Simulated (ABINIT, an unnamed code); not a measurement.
# A GW run on TlS (I4/mcm) in ABINIT, with inputs changed

Aim: change inputs of a GW run on TlS (I4/mcm) and see what moves.

Calculated with ABINIT 10.8.3; LDA and many-body steps on it, plane waves.

The database entry behind the starting cell is an old determination (1949), so it need not match the best structure at ambient conditions.

## 1. Set-up

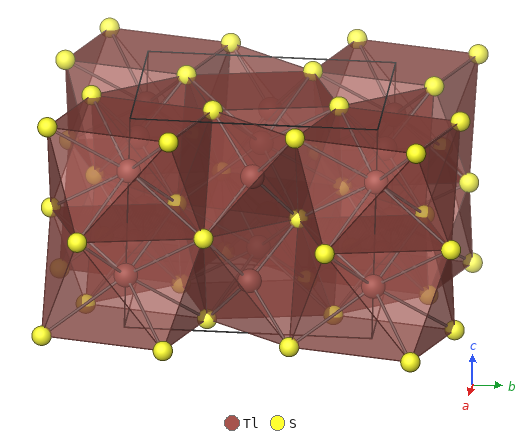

Start, viewed slightly off an axis; thallium brown, sulfur yellow. This picture shows the conventional cell, with its axes. Some periodic images of atoms are drawn too.

The cell and positions come from the Crystallography Open Database and are kept as given unless a step says otherwise. Spin-orbit coupling is left out unless a step names it.

## 2. Screening, 2×2×2 mesh, 304 bands, screening to 141.5 eV

This step: ABINIT 10.8.3; RPA screening on LDA, plane waves, norm-conserving pseudopotentials.

The RPA dielectric matrix is built and inverted for each q.

File run.abi:

```
acell 3*1.0 Angstrom
rprim 
  -3.893000000000 3.893000000000 3.400000000000
  3.893000000000 -3.893000000000 3.400000000000
  3.893000000000 3.893000000000 -3.400000000000
ntypat 2
znucl 81 16
natom 8
typat 1 1 1 1 2 2 2 2
xred 
  0.750000000000 0.250000000000 0.500000000000
  0.250000000000 0.750000000000 0.500000000000
  0.250000000000 0.250000000000 -0.000000000000
  0.750000000000 0.750000000000 -0.000000000000
  0.679000000000 0.179000000000 0.858000000000
  0.179000000000 0.321000000000 0.500000000000
  0.321000000000 0.821000000000 0.142000000000
  0.821000000000 0.679000000000 0.500000000000
pp_dirpath "pseudos"
pseudos "Tl.upf, S.upf"
ecut 34
ngkpt 2 2 2
nshiftk 1
shiftk 0 0 0
kptopt 1
chksymbreak 0
istwfk *1
occopt 1
irdwfk 1
optdriver 3
nband 304
ecuteps 5.2
inclvkb 2
awtr 1
symchi 1
indata_prefix "in"
outdata_prefix "out"
tmpdata_prefix "tmp"
```

Started as:

```
> OMP_NUM_THREADS=1 mpirun -n 8 abinit run.abi > log
```

What it wrote:

```text
.Version 10.8.3 of ABINIT. v10.8.2 released Aug 2026.

 Symmetries : space group I4/m c m (#140); Bravais tI (body-center tetrag.)
[... echo of the input left out ...]
== DATASET  1 ==================================================================
-   mpi_nproc: 8, omp_nthreads: 1 (-1 if OMP is not activated)

--- !DatasetInfo
iteration_state: {dtset: 1, }
dimensions: {natom: 8, nkpt: 4, mband: 304, nsppol: 1, nspinor: 1, nspden: 1, mpw: 13232, }
cutoff_energies: {ecut:  34.0, pawecutdg:  -1.0, }
electrons: {nelect:   1.08000000E+02, charge:   0.00000000E+00, occopt:   1.00000000E+00, tsmear:   1.00000000E-02, }

 SCREENING: Calculation of the susceptibility and dielectric matrices

 Based on a program developped by R.W. Godby, V. Olevano, G. Onida, and L. Reining.
 Incorporated in ABINIT by V. Olevano, G.-M. Rignanese, and M. Torrent.
.Using double precision arithmetic ; gwpc =  8

[... cell and pseudopotentials left out ...]
--------------------------------------------------------------------------------

 ==== K-mesh for the wavefunctions ====
 Number of points in the irreducible wedge :     4
[... list of points left out ...]
 Together with 16 symmetry operations and time-reversal symmetry
 yields     8 points in the full Brillouin Zone.

 ==== Q-mesh for the screening function ====
 Number of points in the irreducible wedge :     4
[... list of points left out ...]
 Together with 16 symmetry operations and time-reversal symmetry
 yields     8 points in the full Brillouin Zone.

 setmesh: FFT mesh size selected  =    40x   40x   40
          total number of points  =        64000

 vcoul_init : cutoff-mode = AUXILIARY_FUNCTION
 q-points for optical limit:   1
     1)      0.000010    0.000020    0.000030

- screening: taking advantage of time-reversal symmetry
- Maximum band index for partially occupied states nbvw = 54
- Remaining bands to be divided among processors   nbcw = 250
- Number of bands treated by each node ~31

 Number of electrons calculated from density =  108.0000; Expected =  108.0000
 average of density, n =  0.077646
 r_s =    1.4541
 omega_plasma =   26.8791 [eV]

 calculating chi0 at frequencies [eV] :
  1    0.000000E+00    0.000000E+00
  2    0.000000E+00    2.687914E+01

--------------------------------------------------------------------------------
  q-point number  1        q = ( 0.000000, 0.000000, 0.000000) [r.l.u.]
--------------------------------------------------------------------------------
[... chi0 elements left out ...]
 For q-point:  0.000010 0.000020 0.000030
  dielectric constant =   9.5425
  dielectric constant without local fields =  11.4095

  Average fulfillment of the sum rule on Im[epsilon] for q-point    1 :     67.75  [%]
[... wings left out ...]
  q-point number  2        q = ( 0.500000, 0.000000, 0.000000) [r.l.u.]
--------------------------------------------------------------------------------
[... chi0 elements left out ...]
  Average fulfillment of the sum rule on Im[epsilon] for q-point    2 :     72.30  [%]

 [... 2 further q-points ...]
```

Run time: 2.9 min. Hardware: 8 MPI ranks of Arm Neoverse V2, shared host; peak memory 4.9 GiB.

Numbers from this step:

```yaml
eps_infinity_with_local_fields_on_this_mesh_along_the_program_s_q_direction: 9.543
the_same_without_local_fields: 11.41
plasma_frequency: 26.88 eV
plane_waves_in_the_screening_matrix: 791
```

Local fields lower ε∞ by 16 %. On a Γ-centred mesh this coarse the value itself is usually too large, while a short band sum pulls it down.

## 3. Base

The self-energy is evaluated for the states that the input lists, and the levels follow from it, in one-shot runs by the linearised quasiparticle equation.

This step: G0W0 on LDA, plane waves, norm-conserving pseudopotentials.

run.abi: that of step 2 with these lines changed.

```diff
@@ -29,8 +29,17 @@
 irdwfk 1
-optdriver 3
+optdriver 4
 nband 304
+gwcalctyp 0
+ecutsigx 34
+symsigma 1
+nkptgw 2
+kptgw 
+  0.5000000000 0.5000000000 0.5000000000
+  0.0000000000 0.0000000000 0.0000000000
+bdgw 
+  53 56
+  51 56
 ecuteps 5.2
-inclvkb 2
-awtr 1
-symchi 1
+irdscr 1
+ppmodel 1
 indata_prefix "in"
```

What it wrote:

```text
.Version 10.8.3 of ABINIT. v10.8.2 released Aug 2026.

 Symmetries : space group I4/m c m (#140); Bravais tI (body-center tetrag.)
[... echo of the input left out ...]
== DATASET  1 ==================================================================
-   mpi_nproc: 8, omp_nthreads: 1 (-1 if OMP is not activated)

--- !DatasetInfo
iteration_state: {dtset: 1, }
dimensions: {natom: 8, nkpt: 4, mband: 304, nsppol: 1, nspinor: 1, nspden: 1, mpw: 13232, }
cutoff_energies: {ecut:  34.0, pawecutdg:  -1.0, }
electrons: {nelect:   1.08000000E+02, charge:   0.00000000E+00, occopt:   1.00000000E+00, tsmear:   1.00000000E-02, }

 SIGMA: Calculation of the GW corrections

 Based on a program developped by R.W. Godby, V. Olevano, G. Onida, and L. Reining.
 Incorporated in ABINIT by V. Olevano, G.-M. Rignanese, and M. Torrent.
.Using double precision arithmetic ; gwpc =  8

[... cell and pseudopotentials left out ...]
--------------------------------------------------------------------------------

 ==== K-mesh for the wavefunctions ====
 Number of points in the irreducible wedge :     4
[... list of points left out ...]
 Together with 16 symmetry operations and time-reversal symmetry
 yields     8 points in the full Brillouin Zone.

 ==== Q-mesh for screening function ====
 Number of points in the irreducible wedge :     4
[... list of points left out ...]
 Together with 16 symmetry operations and time-reversal symmetry
 yields     8 points in the full Brillouin Zone.

 vcoul_init : cutoff-mode = AUXILIARY_FUNCTION
 q-points for optical limit:   1
     1)      0.000010    0.000020    0.000030
 setmesh: FFT mesh size selected  =    60x   60x   60
          total number of points  =       216000

 Number of electrons calculated from density =  108.0000; Expected =  108.0000
 average of density, n =  0.077646
 r_s =    1.4541
 omega_plasma =   26.8791 [eV]

 === KS Band Gaps ===
  >>>> For spin  1
   Minimum direct gap =   0.6594 [eV], located at k-point      :   0.5000  0.5000  0.5000
   Fundamental gap    =   0.6594 [eV], Top of valence bands at :   0.5000  0.5000  0.5000
                                       Bottom of conduction at :   0.5000  0.5000  0.5000
 SIGMA fundamental parameters:
 PLASMON POLE MODEL  1
 number of plane-waves for SigmaX                13129
 number of plane-waves for SigmaC and W            791
 number of plane-waves for wavefunctions         13129
 number of bands                                   304
 number of independent spin polarizations            1
 number of spinorial components                      1
 number of k-points in IBZ                           4
 number of q-points in IBZ                           4
 number of symmetry operations                      16
 number of k-points in BZ                            8
 number of q-points in BZ                            8
 number of frequencies for dSigma/dE                 9
 frequency step for dSigma/dE [eV]                0.25
 number of omega for Sigma on real axis              0
 max omega for Sigma on real axis  [eV]           0.00
 zcut for avoiding poles [eV]                     0.10

 EPSILON^-1 parameters (SCR file):
 dimension of the eps^-1 matrix on file            791
 dimension of the eps^-1 matrix used               791
 number of plane-waves for wavefunctions         13129
 number of bands                                   304
 number of q-points in IBZ                           4
 number of frequencies                               2
 number of real frequencies                          1
 number of imag frequencies                          1

 matrix elements of self-energy operator (all in [eV])

 Perturbative Calculation

--- !SelfEnergy_ee
iteration_state: {dtset: 1, }
kpoint     : [   0.500,    0.500,    0.500, ]
spin       : 1
KS_gap     :    0.659
QP_gap     :    1.517
Delta_QP_KS:    0.857
data: !SigmaeeData |
     Band     E0 <VxcDFT>   SigX SigC(E0)      Z dSigC/dE  Sig(E)    E-E0       E
       53   4.834 -12.781 -15.663   2.449   0.768  -0.302 -13.114  -0.333   4.502
       54   6.049 -13.799 -15.471   1.484   0.784  -0.275 -13.946  -0.147   5.902
       55   6.709 -10.481  -6.592  -3.023   0.820  -0.219  -9.771   0.710   7.419
       56   7.347 -13.776  -9.917  -2.983   0.791  -0.265 -13.083   0.693   8.039

--- !SelfEnergy_ee
iteration_state: {dtset: 1, }
kpoint     : [   0.000,    0.000,    0.000, ]
spin       : 1
KS_gap     :    1.964
QP_gap     :    2.817
Delta_QP_KS:    0.853
data: !SigmaeeData |
     Band     E0 <VxcDFT>   SigX SigC(E0)      Z dSigC/dE  Sig(E)    E-E0       E
       51   4.588 -12.788 -15.041   1.921   0.778  -0.285 -13.046  -0.259   4.329
       52   4.588 -12.788 -15.041   1.921   0.778  -0.285 -13.046  -0.259   4.329
       53   4.589 -13.313 -15.223   1.678   0.775  -0.290 -13.493  -0.180   4.410
       54   4.904 -13.008 -15.793   2.366   0.770  -0.299 -13.330  -0.322   4.582
       55   6.868 -12.897  -9.493  -2.732   0.790  -0.265 -12.365   0.531   7.400
       56   7.442 -13.576  -9.812  -2.974   0.783  -0.277 -12.958   0.619   8.061

== END DATASET(S) ==============================================================
================================================================================

 -outvars: echo values of variables after computation  --------
           etotal      0.0000000000E+00
            nband         304
             nkpt           4
          spgroup         140
 [... the other variables as echoed above ...]

 Calculation completed.
```

Wall time 41 s (8 MPI ranks); peak memory 3.8 GiB; 5.5 min of CPU time.

This step gave:

| Item | Value |
| --- | --- |
| G0W0 gap on the points computed | 1.498 eV |
| starting gap on the mesh | 0.6596 eV |
| k of the valence top | 0.5, 0.5, 0.5 |
| k of the conduction bottom | 0, 0, 0 |
| Z at the valence top | 0.784 |
| Z at the conduction bottom | 0.79 |
| least direct G0W0 gap on the computed points | 1.517 eV |

The gap on the mesh goes from 0.66 eV to 1.50 eV, a correction of +0.84 eV.

## 4. Scissors in G

run.abi: that of step 3 with these lines changed.

```diff
@@ -44,2 +44,3 @@
 ppmodel 1
+mbpt_sciss 1.0 eV
 indata_prefix "in"
```

What it wrote:

```text
.Version 10.8.3 of ABINIT. v10.8.2 released Aug 2026.

 Symmetries : space group I4/m c m (#140); Bravais tI (body-center tetrag.)
[... echo of the input left out ...]
== DATASET  1 ==================================================================
-   mpi_nproc: 8, omp_nthreads: 1 (-1 if OMP is not activated)

--- !DatasetInfo
iteration_state: {dtset: 1, }
dimensions: {natom: 8, nkpt: 4, mband: 304, nsppol: 1, nspinor: 1, nspden: 1, mpw: 13232, }
cutoff_energies: {ecut:  34.0, pawecutdg:  -1.0, }
electrons: {nelect:   1.08000000E+02, charge:   0.00000000E+00, occopt:   1.00000000E+00, tsmear:   1.00000000E-02, }

 SIGMA: Calculation of the GW corrections

 Based on a program developped by R.W. Godby, V. Olevano, G. Onida, and L. Reining.
 Incorporated in ABINIT by V. Olevano, G.-M. Rignanese, and M. Torrent.
.Using double precision arithmetic ; gwpc =  8

[... cell and pseudopotentials left out ...]
--------------------------------------------------------------------------------

 ==== K-mesh for the wavefunctions ====
 Number of points in the irreducible wedge :     4
[... list of points left out ...]
 Together with 16 symmetry operations and time-reversal symmetry
 yields     8 points in the full Brillouin Zone.

 ==== Q-mesh for screening function ====
 Number of points in the irreducible wedge :     4
[... list of points left out ...]
 Together with 16 symmetry operations and time-reversal symmetry
 yields     8 points in the full Brillouin Zone.

 vcoul_init : cutoff-mode = AUXILIARY_FUNCTION
 q-points for optical limit:   1
     1)      0.000010    0.000020    0.000030
 setmesh: FFT mesh size selected  =    60x   60x   60
          total number of points  =       216000

 Number of electrons calculated from density =  108.0000; Expected =  108.0000
[...]
max omega for Sigma on real axis  [eV]           0.00
 zcut for avoiding poles [eV]                     0.10
 scissor energy [eV]                              1.00

 EPSILON^-1 parameters (SCR file):
 dimension of the eps^-1 matrix on file            791
 dimension of the eps^-1 matrix used               791
 number of plane-waves for wavefunctions         13129
 number of bands                                   304
 number of q-points in IBZ                           4
 number of frequencies                               2
 number of real frequencies                          1
 number of imag frequencies                          1

 matrix elements of self-energy operator (all in [eV])

 Perturbative Calculation

--- !SelfEnergy_ee
iteration_state: {dtset: 1, }
kpoint     : [   0.500,    0.500,    0.500, ]
spin       : 1
KS_gap     :    0.659
QP_gap     :    1.599
Delta_QP_KS:    0.940
data: !SigmaeeData |
     Band     E0 <VxcDFT>   SigX SigC(E0)      Z dSigC/dE  Sig(E)    E-E0       E
       53   4.834 -12.781 -15.663   2.515   0.770  -0.298 -13.063  -0.282   4.552
       54   6.049 -13.799 -15.471   1.562   0.787  -0.270 -13.886  -0.087   5.963
       55   6.709 -10.481  -6.592  -3.068   0.822  -0.216  -9.628   0.853   7.562
[...]
--- !SelfEnergy_ee
iteration_state: {dtset: 1, }
kpoint     : [   0.000,    0.000,    0.000, ]
spin       : 1
KS_gap     :    1.964
QP_gap     :    2.913
Delta_QP_KS:    0.949
data: !SigmaeeData |
     Band     E0 <VxcDFT>   SigX SigC(E0)      Z dSigC/dE  Sig(E)    E-E0       E
[...]
55   6.868 -12.897  -9.493  -2.809   0.794  -0.259 -12.218   0.678   7.547
       56   7.442 -13.576  -9.812  -3.050   0.787  -0.271 -12.801   0.775   8.217

== END DATASET(S) ==============================================================
================================================================================

 -outvars: echo values of variables after computation  --------
           etotal      0.0000000000E+00
            nband         304
             nkpt           4
          spgroup         140
 [... the other variables as echoed above ...]

 Calculation completed.
```

The job ended after 42 s (8 MPI ranks; peak memory 3.8 GiB; 5.5 min of CPU time).

Numbers from this step:

| Property | Result |
| --- | --- |
| G0W0 gap on the points computed | 1.584 eV |
| starting gap on the mesh | 0.6596 eV |
| k of the valence top | 0.5, 0.5, 0.5 |
| k of the conduction bottom | 0, 0, 0 |
| Z at the valence top | 0.787 |
| Z at the conduction bottom | 0.794 |
| least direct G0W0 gap on the computed points | 1.599 eV |

[end of part 1 of 2]

[Paths, hosts, dates, memory and timing lines, banners, echoed tables and standing remarks are left out of the program output.]

[Logs are printed without paths, hosts, clocks, repeated set-up lines and the standing remarks that a program may print on its own settings, such as how far it seeks lower states.]

[Runs of the session that timed out or met a known fault of the program may be left out.]

[Hosts, paths, dates, database ids (printed as entryN), source tags and the programs' standing remarks are cut or masked in the printed files.]

[G0W0 gaps are taken among the corrected bands and points alone; a level outside them can change the order at an edge.]

[Where the unnamed code stands beside ABINIT at settings called matched, ABINIT's density can come from a denser mesh and the files from another edition; pairs whose starting gaps differed by over 0.03 eV were left out, so agreement reads better than it is.]
